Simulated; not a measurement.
# V_B-H2 in BP (F-43m), charge +1, part 2 of 2

One charge state (+1) of a complex in BP (F-43m), run in a cell of 54 host atoms with 1 B taken out and 2 H put in.

Plane-wave PAW DFT, r2SCAN; relaxation and single points of a defect supercell at fixed charge in a uniform background.

So far: The starting structure; Relaxing the atoms, r2SCAN.

## Step 2: Relaxing the atoms, r2SCAN (continued)

Level of this step: plane-wave PAW DFT, r2SCAN; relaxation of all atoms of a defect supercell at fixed charge in a uniform background; PAW set soft_1.

Relaxation path:

| step | energy less that of the first step (eV) | largest force component (eV/Å) |
| --- | --- | --- |
| 1 | 0.0000 | 5.9865 |
| 2 | -2.5737 | 2.5856 |
| 3 | -3.2483 | 1.4243 |
| 4 | -3.6232 | 0.5852 |
| 5 | -3.7633 | 0.1184 |
| 6 | -3.7668 | 0.0233 |
| 7 | -3.7669 | 0.0132 |

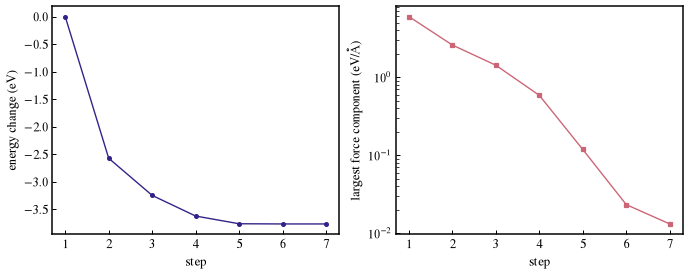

Energy and largest force along the relaxation.

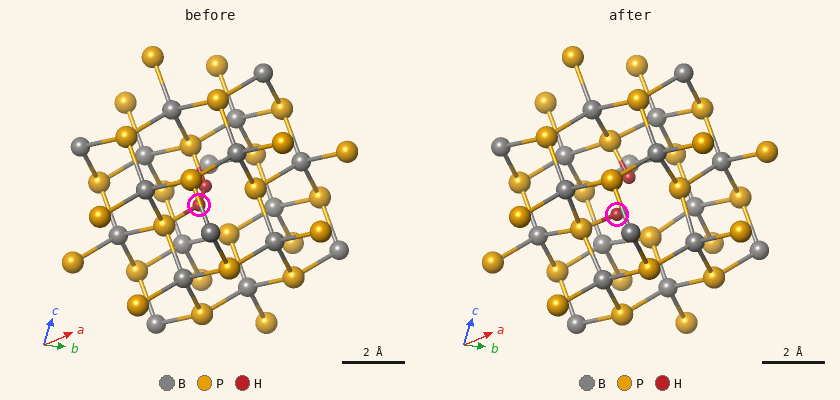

Before and after: the atoms that start within 5 Å of the centre. H54, which moves most, is ringed if it is among them.

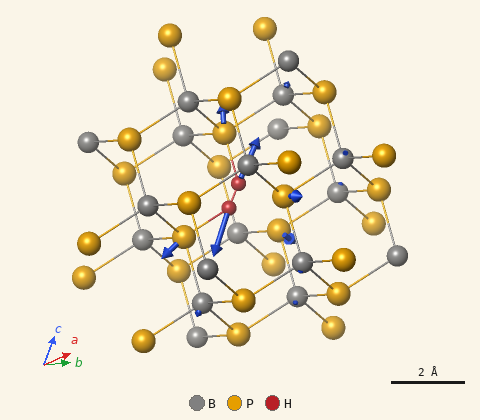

Displacements in the relaxation from the typed sites near the centre, exaggerated, the mean shift taken out; the longest in the cell stands for 0.37 Å.

The atoms that moved most (Å, from the sites as typed, ahead of the random displacement, the mean shift of all atoms taken out):

| atom | dx | dy | dz | length |
| --- | --- | --- | --- | --- |
| H54 | -0.254 | -0.261 | 0.021 | 0.365 |
| H55 | 0.252 | 0.259 | 0.015 | 0.362 |
| P22 | -0.113 | -0.114 | -0.072 | 0.176 |
| P24 | 0.112 | 0.113 | -0.072 | 0.175 |
| P28 | 0.086 | -0.087 | 0.099 | 0.157 |
| P40 | -0.087 | 0.085 | 0.099 | 0.157 |
| B45 | -0.037 | -0.037 | -0.001 | 0.053 |
| B43 | 0.037 | 0.037 | -0.001 | 0.053 |

The largest force component ends at 0.0132 eV/Å, within the tolerance of 0.02 eV/Å. The energy fell by 3.77 eV, counted from the randomly displaced start.

Neighbours of the ideal centre at the end:

| atom | distance (Å) |
| --- | --- |
| H55 | 0.775 |
| H54 | 0.785 |
| P28 | 2.124 |
| P40 | 2.125 |
| P24 | 2.129 |
| P22 | 2.138 |
| B35 | 3.208 |
| B5 | 3.209 |
| B52 | 3.213 |
| B11 | 3.213 |
| B25 | 3.214 |
| B37 | 3.216 |
| B50 | 3.220 |
| B41 | 3.220 |
| B29 | 3.220 |
| B9 | 3.221 |

Neighbours of the added atoms: H54: P22 1.40, H55 1.48, P28 2.39 Å; H55: P24 1.40, H54 1.48, P40 2.39 Å.

## Step 3: Single point on the relaxed structure

This run also reports how far each state near the gap is spread, and the spin density at the nuclei.

Input file qp1_M2.point/input.yaml:

```yaml
crystal:
  checkpoint: "../qp1_M2.relax.run"
  host: checkpoint
total_charge: 1
basis:
  ecutwfc: 500
  xc_grid: 2
hamiltonian:
  xc: r2scan
  pseudopotentials: { kind: paw, paw: { folder: soft_1 } }
kpoints:
  mp_grid: { grid: [2, 2, 2], shift: [0.5, 0.5, 0.5] }
magnetization:
  spin_polarized: true
  initial_magnetization: 2
  spin_locking: { lock_magnetization: hard }
scf:
  occupations: { method: fixed }
  max_iter: 60
output:
  forces: true
  eigenvalues: true
  charged_corrections:
    epsilon: 9.31
    static_epsilon: 9.42
    defect_position: [0.666667, 0.333333, 0.666667]
  eigenstates: { localisation: true }
  populations: true
  efg: {}
  band_densities: [{ bands: [v1, v1] }, { bands: [c1, c1] }]
  write_density: true
  write_potential: true
  volumetric_format: npy
checkpoint:
  read: "../qp1_M2.relax.run"
  write: "../qp1_M2.point.run"
  compress: false
  write_wavefunctions: false
  write_every: 100000
```

Started as:

```sh
> dft run input.yaml --threads 4 --pin off --max-ram 7536MiB --backend cpu --events-out ev --progress --plain --runs-dir out
```

Numbers of over 12 decimals in the logs are rounded to 6 here.

The program printed:

```text
[...]
crystal.checkpoint: the structure is that of <dir>, a `relax` run, at its step 7: its result, under r2scan at a charge of 1 e; 55 atoms read, 0 with a starting moment; crystal.structure_sha256 for this input is
[...]
Crystal: 55 atoms, lattice volume = 630.129 Å³
Basis set: ecut = 500 eV, 16049 PW (Γ), exchange–correlation on 144×144×144 points (8 copies of the dense FFT grid, shifted against one another)
Bands: 163, of which v1, the nominal top of the filled ones, is band 107 counted from 1 (106 counted from 0)
Symmetry: 1 space group operations
[...]
k-points: 4 of 8 (time reversal used)
[...]
Stability of the state it starts from, as read at its close in the collinear treatment: not read, because the mixer in use, unlike msr1, does not test its closes by its own steps (another_mixer); its run was given moments
Starting moments: Σ|m| = 2 μB on 55 of 55 sites; this step starts from the density that it was given
[...]
SCF iter   1: F=—  HF=-24631.418690 eV  |F-HF|=—  |Δ(HF+E_count)|=         —  Δρ=6.66e-7 (↑6.66e-7 ↓6.61e-7)  dr2=8.60e-9  dr2_τ=3.86e-11  dr2_m=1.05e-11  M=2.000 μB ∫|m|=2.135 μB  β_m=1.20  ethr=1.28e-11  ⟨swp⟩=3.5  Hψ=3073  notcnv=0
[...]
SCF iter   2: F=-24631.418690 eV  HF=-24631.418690 eV  |F-HF|=2.25e-9  |Δ(HF+E_count)|=   1.66e-9  Δρ=5.05e-7 (↑5.05e-7 ↓5.04e-7)  dr2=4.78e-9  dr2_τ=2.11e-11  dr2_m=1.04e-12  M=2.000 μB ∫|m|=2.135 μB  ethr=4.02e-12  ⟨swp⟩=7.4  Hψ=5701  notcnv=0
SCF 1 converged in 2 iterations: F = -24631.418690 eV  dr2 = 4.78e-9
[...]
this state was not tested for a lower state beside it, because the mixer in use, unlike msr1, does not test its closes by its own steps (another_mixer; see scf.mixing.algorithm and scf.lower_state_search)
SCF converged after 2 iterations
Magnetization: 2.0000 μB (108.0000 up, 106.0000 down)
Absolute magnetization: 2.1381 μB (∫|ρ↑−ρ↓|, with the PAW one-centre terms)
[...]
Per-site moments (μB) at R_I (Å): [(0.00102892, 0.808033), (0.026975, 0.809535), (0.00116771, 0.808022), [... 52 left out ...]
Free energy (F): -24631.418690 eV
[...]
Internal energy: -24631.418690 eV  (E = F + TS)
E sigma→0 (E₀):  -24631.418690 eV
Fermi energy:    9.107975 (↑ 9.321050, ↓ 8.595022) eV
[...]
--- Forces (eV/Å), atoms counted from 1 ---
  atom   1  B     -0.00080532     0.00007923     0.00001430
  atom   2  P     -0.00239683     0.00003682     0.00022201
  [... 2 atoms left out ...]
  atom   5  B      0.00041573     0.00025653     0.00093563
  [... 5 atoms left out ...]
  atom  11  B      0.00108723    -0.00078685    -0.00023805
  [... 10 atoms left out ...]
  atom  22  P     -0.00027796     0.00005181     0.00163173
  [... 1 atom left out ...]
  atom  24  P      0.00161016     0.00171568    -0.00198438
  [... 3 atoms left out ...]
  atom  28  P     -0.00075047     0.00048650    -0.00139796
  [... 6 atoms left out ...]
  atom  35  B      0.00037331     0.00027005     0.00089320
  [... 4 atoms left out ...]
  atom  40  P      0.00037936    -0.00005268    -0.00120235
  [... 11 atoms left out ...]
  atom  52  B     -0.00077894     0.00112498    -0.00030153
  [... 1 atom left out ...]
  atom  54  H     -0.00082007    -0.00026162     0.00136017
  atom  55  H     -0.00011395    -0.00110872     0.00121512
  max |Σ_I F_I| component: 5.90e-3 eV/Å
--- PAW observables at the nuclei: V_zz in 10²¹ V/m², potentials from the cell's mean, atoms counted from 1 ---
  [... 8 lines on atoms farther from the defect left out ...]
  atom   5  B  V_zz =    +0.153849   η = 0.4044   by run symmetry: allowed
            electrostatic potential = -325.665399 V   contact ρ = 485.085116 e/Å³   contact ρ_s (e/Å³): all electrons +0.029871, valence +0.045985
  [... 10 lines on atoms farther from the defect left out ...]
  atom  11  B  V_zz =    +0.246266   η = 0.4141   by run symmetry: allowed
[...]
atom  22  P  V_zz =    +3.081630   η = 0.3609   by run symmetry: allowed
[...]
atom  24  P  V_zz =    +2.797971   η = 0.2959   by run symmetry: allowed
[...]
atom  28  P  V_zz =    +4.133855   η = 0.0614   by run symmetry: allowed
[...]
atom  35  B  V_zz =    +0.153845   η = 0.4095   by run symmetry: allowed
[...]
atom  40  P  V_zz =    +4.131575   η = 0.0612   by run symmetry: allowed
[...]
atom  52  B  V_zz =    +0.247411   η = 0.4137   by run symmetry: allowed
[...]
atom  54  H  V_zz =    +1.753935   η = 0.0435   by run symmetry: allowed
[...]
atom  55  H  V_zz =    +1.776204   η = 0.0388   by run symmetry: allowed
[...]
--- Charged-cell corrections in eV (Makov–Payne, q = +1.000 e, ε = 9.310 of the electrons, 9.420 with the ions) ---
[...]
E_corr1          = +0.260537  (monopole, q²α_M/2εL)
  F Makov-Payne    = n/a  (the rows are of the electrons' constant alone; dft place-levels tells what screens the charge)
[...]
--- Band table (eV; the first three rows and the last of 8) ---
[...]
[... further k-points left out ...]
--- Löwdin populations: 55 sites ---
  site symbol       q [e]    m [muB]
     0      B      3.6267     0.0009
     1      P      4.2712     0.0514
  [... 2 atoms left out ...]
     4      B      3.6301     0.0140
  [... 5 atoms left out ...]
    10      B      3.6265     0.0037
  [... 10 atoms left out ...]
    21      P      4.3004     0.0454
  [... 1 atom left out ...]
    23      P      4.2994     0.0396
  [... 3 atoms left out ...]
    27      P      4.4400     0.6182
  [... 6 atoms left out ...]
    34      B      3.6301     0.0140
  [... 4 atoms left out ...]
    39      P      4.4401     0.6182
  [... 11 atoms left out ...]
    51      B      3.6264     0.0036
  [... 1 atom left out ...]
    53      H      1.0025     0.0012
    54      H      1.0030     0.0001
  spilling = 0.008420 (of n_electrons = 214.000000)
--- Band densities, each state counted as filled ---
  window                                       electrons  max residual (eV)  cut levels
  bands: [v1, v1]                    1.000000 + 1.000000             1.5e-5           0
  bands: [c1, c1]                    1.000000 + 1.000000             1.5e-5           0
```

The job ended after 63 s (4 threads of Arm Neoverse V1, shared host; peak memory 3 GiB; 4.1 min of CPU time).

States next to the filling edge at the first k-point, on the run's own zero (eigenstates.tsv). The participation number counts the atoms that a state is spread over, of 55; bands count from 0.

| spin | band | energy (eV) | occupation | participation | largest share on | share |
| --- | --- | --- | --- | --- | --- | --- |
| down | 100 | 7.587 | 1.00 | 46.1 | B9 | 0.03 |
| down | 101 | 7.791 | 1.00 | 47.3 | P46 | 0.04 |
| down | 102 | 7.826 | 1.00 | 47.3 | P42 | 0.03 |
| down | 103 | 8.044 | 1.00 | 51.7 | P47 | 0.03 |
| down | 104 | 8.575 | 1.00 | 45.2 | P40 | 0.04 |
| down | 105 | 8.595 | 1.00 | 44.1 | P47 | 0.03 |
| down | 106 | 9.433 | 0.00 | 17.7 | P28 | 0.14 |
| down | 107 | 10.271 | 0.00 | 11.6 | P40 | 0.19 |
| down | 108 | 10.872 | 0.00 | 49.6 | P22 | 0.05 |
| down | 109 | 11.059 | 0.00 | 52.0 | P20 | 0.03 |
| down | 110 | 11.101 | 0.00 | 52.4 | P40 | 0.03 |
| up | 102 | 7.755 | 1.00 | 44.1 | P30 | 0.04 |
| up | 103 | 7.974 | 1.00 | 50.6 | P47 | 0.03 |
| up | 104 | 8.242 | 1.00 | 40.8 | P40 | 0.07 |
| up | 105 | 8.375 | 1.00 | 35.8 | P28 | 0.07 |
| up | 106 | 8.928 | 1.00 | 48.1 | P28 | 0.05 |
| up | 107 | 9.321 | 1.00 | 20.5 | P40 | 0.13 |
| up | 108 | 10.814 | 0.00 | 50.1 | P22 | 0.05 |
| up | 109 | 11.022 | 0.00 | 52.2 | P12 | 0.03 |
| up | 110 | 11.035 | 0.00 | 53.1 | P44 | 0.03 |
| up | 111 | 11.314 | 0.00 | 50.2 | P20 | 0.03 |
| up | 112 | 11.329 | 0.00 | 48.5 | P30 | 0.03 |

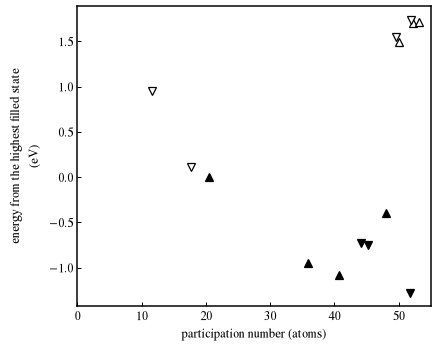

States next to the filling edge at the first k-point: energy against spread. Filled marks are occupied, open marks empty; triangles up and down are the spins.

Under r2SCAN at the first k-point of a 2×2×2 shifted mesh, the highest filled state is spin up, spread over 20 of 55 atoms, and the lowest empty one, 0.11 eV above it, is spin down, spread over 18 of 55 atoms.

Valence electrons by atom (Löwdin), nearest atoms first, with the excess over far atoms of the same element, which can also hold differences between inequivalent host sites (the log counts sites from 0):

| atom | distance from the centre (Å) | electrons | excess |
| --- | --- | --- | --- |
| H55 | 0.77 | 1.003 | - |
| H54 | 0.79 | 1.002 | - |
| P28 | 2.12 | 4.440 | 0.164 |
| P40 | 2.13 | 4.440 | 0.164 |
| P24 | 2.13 | 4.299 | 0.024 |
| P22 | 2.14 | 4.300 | 0.025 |
| B35 | 3.21 | 3.630 | 0.004 |
| B5 | 3.21 | 3.630 | 0.004 |

The largest moments in the atoms' spheres: P40 0.19, P28 0.19, P16 0.04, P4 0.03, P34 0.03, P32 0.03 μB.

Contact couplings A = (2/3) μ0 ge μB gN μN ρs / (2S h), for each element's most abundant magnetic isotope:

| atom | isotope | distance from the centre (Å) | contact spin density (e/Å³) | A (MHz) |
| --- | --- | --- | --- | --- |
| P40 | 31P | 2.13 | 1.95 | 261.2 |
| P28 | 31P | 2.12 | 1.95 | 261.2 |
| P16 | 31P | 4.94 | 0.650 | 87.2 |
| P2 | 31P | 4.94 | 0.431 | 57.8 |
| P32 | 31P | 4.94 | 0.431 | 57.8 |
| P34 | 31P | 4.94 | 0.430 | 57.8 |
| P4 | 31P | 4.94 | 0.430 | 57.7 |
| P22 | 31P | 2.14 | 0.320 | 43.0 |
| P24 | 31P | 2.13 | 0.285 | 38.2 |
| P20 | 31P | 4.94 | 0.136 | 18.2 |

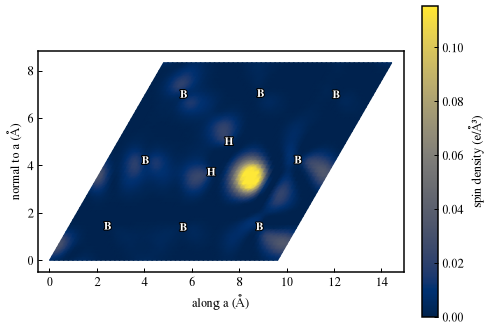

Spin density in the ac plane at fractional y = 0.333, through the centre, with atoms of B and H within 0.45 Å of it.

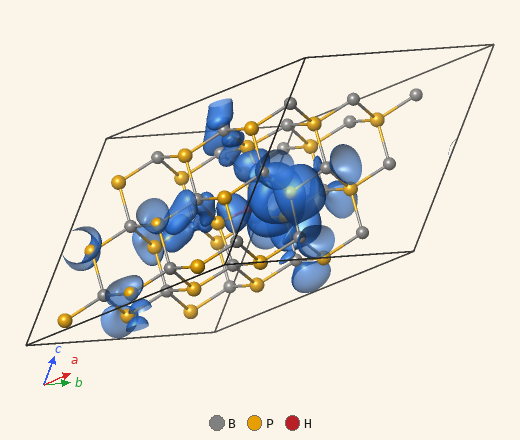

Surface of spin density = 0.0086 e/Å³, which holds about 70 % of the integral of its size.

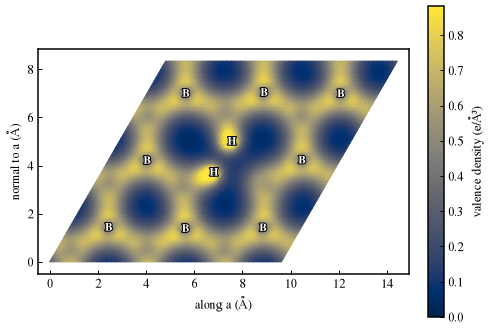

Valence density in the ac plane at fractional y = 0.333, through the centre, with atoms of B and H within 0.45 Å of it. It is the smooth field of the valence electrons, not physical close to the nuclei.

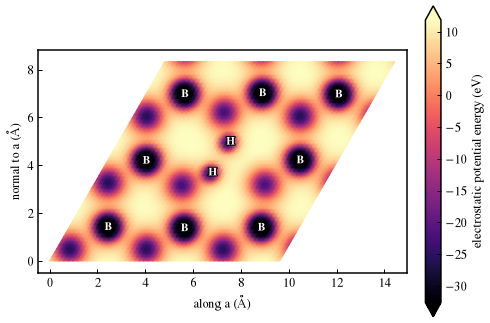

Electrostatic potential energy in the ac plane at fractional y = 0.333, through the centre, with atoms of B and H within 0.45 Å of it. With pseudopotentials it is smooth inside the atoms' cores, unlike the true potential.

From the caveats of place-levels on the r2SCAN run of this state at a 2×2×2 shifted mesh, each cut to its opening words:

- charge +1 (2 μB): it parts from the run at its places by a charge that spreads by about 1.6 Å along one vector (1.4 Å or more is wide), by its potential at epsilon 9.31, taken [...]
- charge +1 (2 μB): its alignment with the host at atomic sites is doubtful: the mean over the far sites moves by -0.1037 eV from their farther parts to their nearer, more than [...]
- charge +1 (2 μB): its moments are held at its close (magnetization.spin_locking), by a field of 0.089 eV a Bohr magneton, and its energy and levels are of the state that this [...]
- charge +1 (2 μB): flagged: stability check not made

## Step 4: Summary of results

| Property | Result |
| --- | --- |
| charge | +1 |
| total moment | 2.00 μB, locked in the input |
| energy over the lowest state of this charge, uncorrected | 0.31 eV |
| energy gained in the first finished relaxation of this state as set up | 3.77 eV, from the start as set up |
| largest displacement from the places given at the start | 0.37 Å |
| atoms nearest to the centre | H 0.77, H 0.79, P 2.12, P 2.13, P 2.13, P 2.14 Å |
| correction by place-levels, image charge and alignment (r2SCAN) | 0.06 eV |
| highest filled state at the first k-point | spin up, spread over 20 of 55 atoms |
| lowest empty state at the first k-point | 0.11 eV above it, spin down, spread over 18 of 55 atoms |
| largest contact hyperfine coupling | 261 MHz (31P, P40) |

At charge +1 the cell relaxes by 3.77 eV from its start (a figure that depends in part on that start) in its first finished relaxation; after the last one (r2SCAN) atoms stand up to 0.37 Å from the places given at the start; at the first k-point the highest filled state is spread over 20 of 55 atoms and the lowest empty one lies 0.11 eV above it. place-levels (r2SCAN) holds charge +1 at 0 μB (lowest) and 2 μB (0.33 eV over the lowest), and puts (+1/0) at 0.05 eV above the valence top, with a gap of 1.41 eV. Another run of this charge, with another spin or start, lies 0.31 eV lower under r2SCAN at a 2×2×2 shifted mesh, so this is not the ground state. The energy fell by 3.767 eV from the randomly displaced start; against the sites as typed, H54 ends farthest off, by 0.37 Å, once the mean shift is taken out. Limits: r2SCAN makes the gap too small and tends to spread out bound carriers.

[Logs are printed without paths, hosts, clocks, repeated set-up lines and the standing remarks that a program may print on its own settings, such as how far it seeks lower states.]

[Hosts, paths, dates, database ids (printed as entryN), source tags and the programs' standing remarks are cut or masked in the printed files.]

[A defect's name tells the site on which it was built; relaxed atoms can leave that site.]

[For some hosts the program warned that the k-mesh of the response run may be too coarse for force constants and the static dielectric constant; such warnings are not shown here.]
